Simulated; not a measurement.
Single-point calculation, with input and output: SiBr3F (charge +3)

SiBr3F, charge +3, multiplicity 2, computed with UKS HSE06/cc-pVTZ-DK.

Some settings of this run were made unusual or wrong on purpose. The geometry comes from this level: PBE0-D4/def2-TZVP. Figures and captions count atoms from 1; the log counts them from 0 in places.

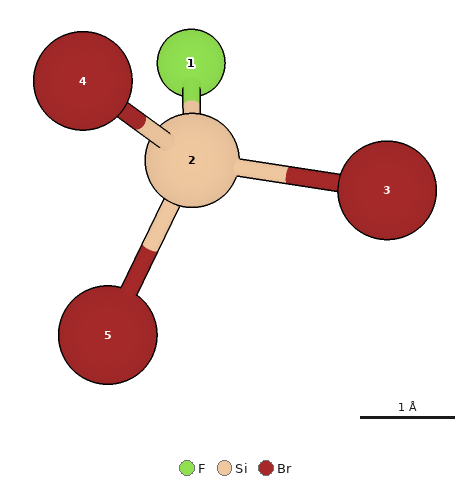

*The structure as given in the input (ball-and-stick view, seen at a tilt; atoms are numbered from 1 in the order of the input).*

Bond lengths as drawn: Br–Si 2.18 Å and F–Si 1.58 Å.

## Input
```yaml
crystal:
  periodic: [false, false, false]
  atoms:
    - {symbol: F, position_ang: [-1.259399, -0.667148, 0.856534]}
    - {symbol: Si, position_ang: [-0.058468, -0.049955, 0.038393]}
    - {symbol: Br, position_ang: [1.748108, -1.169694, 0.540124]}
    - {symbol: Br, position_ang: [-0.522772, -0.234669, -2.087526]}
    - {symbol: Br, position_ang: [0.142532, 2.047866, 0.611074]}
basis:
  gaussian: {orbitals: cc-pVTZ-DK, fitting: {mean_field: def2-universal-jkfit}, nuclear_model: gaussian, point_charges: [{charge: 0.50, position_ang: [6.250, -0.619, 0.165]}]}
total_charge: 3
magnetization: {spin_polarized: true, initial_magnetization: 1}
hamiltonian: {xc: {name: HSE06}}
scf: {lower_state_search: off}
output: {forces: true}
```

Machine: 4 threads of Arm Neoverse V2, 23 GiB of memory available, shared host.

Command:
```bash
dft run in.yaml --threads 4 --pin off --events-out ev --progress --plain --max-ram 11315MiB
```

## The program's output
```
Functional definition: HSE06
  name "HSE06"
  cite "Heyd, Scuseria & Ernzerhof, J. Chem. Phys. 118, 8207 (2003) doi:10.1063/1.1564060"
  cite "Krukau, Vydrov, Izmaylov & Scuseria, J. Chem. Phys. 125, 224106 (2006) doi:10.1063/1.2404663"
  cite "Heyd & Scuseria, J. Chem. Phys. 120, 7274 (2004) doi:10.1063/1.1668634"
  cite "Ernzerhof & Perdew, J. Chem. Phys. 109, 3313 (1998) doi:10.1063/1.476928"
  cite "Perdew, Burke & Ernzerhof, Phys. Rev. Lett. 77, 3865 (1996) doi:10.1103/PhysRevLett.77.3865"
  parent pbe
  parameter a = 0.25
  parameter omega = 0.11/bohr
  # The whole range is PBE's own exchange, as in plane waves. The composition of these papers is wPBEh.
  exchange = pbe_x - a*pbe_x_sr(omega) + a*exact_x_sr(omega)
  correlation = pbe_c
these checks for a lower state are left out or cut short: stability, starts, cluster_reference, orbital_swaps, neighbouring_geometries, increment
1003 factors; integrals over basis functions are off by at most 9.0e-1 eV
1003 factors; integrals over basis functions are off by at most 1.8e-7 eV
mean field evaluation 1: about -223274.6198 eV, gradient 7.9e1 eV
mean field evaluation 2: about -222970.8258 eV, gradient 1.8e2 eV
mean field evaluation 4: about -223264.2583 eV, gradient 6.9e1 eV
mean field evaluation 8: about -223298.2770 eV, gradient 3.0e0 eV
mean field evaluation 16: about -223298.6251 eV, gradient 5.8e-3 eV
mean field -223298.62514444 eV, -8206.0731168137 hartree, gradient 1.8e-6 eV, S^2 1.759776; 0 other end points of the search recorded, 0 dependent functions left out
the calculation of the forces begins
reference -223298.62518366 eV, -8206.0731182552 hartree; 63, 62 occupied and 130, 131 virtual orbitals, 1003 factors
Total energy: -223298.62518366 eV, -8206.0731182552 hartree
Relativity: scalar
Atom 0 at    -1.259399    -0.667148     0.856534 Å, force     1.055033     0.615143    -0.775212 eV/Å
Atom 1 at    -0.058468    -0.049955     0.038393 Å, force    -2.539732    -1.312696     1.869616 eV/Å
Atom 2 at     1.748108    -1.169694     0.540124 Å, force     1.368271    -1.114073     0.400580 eV/Å
Atom 3 at    -0.522772    -0.234669    -2.087526 Å, force    -0.532226    -0.291279    -2.140836 eV/Å
Atom 4 at     0.142532     2.047866     0.611074 Å, force     0.053644     2.122149     0.644422 eV/Å
Dipole moment:     0.169644     0.240735    -0.300092 e Å
Checks for a lower state left out: stability, starts, cluster_reference, orbital_swaps, neighbouring_geometries, increment
```

## What the run reported

| quantity | value |
| --- | --- |
| outcome | converged |
| total energy | −223298.6252 eV |
| ⟨S²⟩ | 1.760 |
| largest force (length of the vector) | 3.416 eV/Å |
| wall time | 21 s (CPU time 79 s) |
| peak memory | 1.5 GiB |

## What went wrong

A setting was made wrong on purpose: charge. The program still converged, but the numbers can't be taken as results for the intended system. ⟨S²⟩ is 1.76 against 0.75 for a pure state: the solution is spin-contaminated.
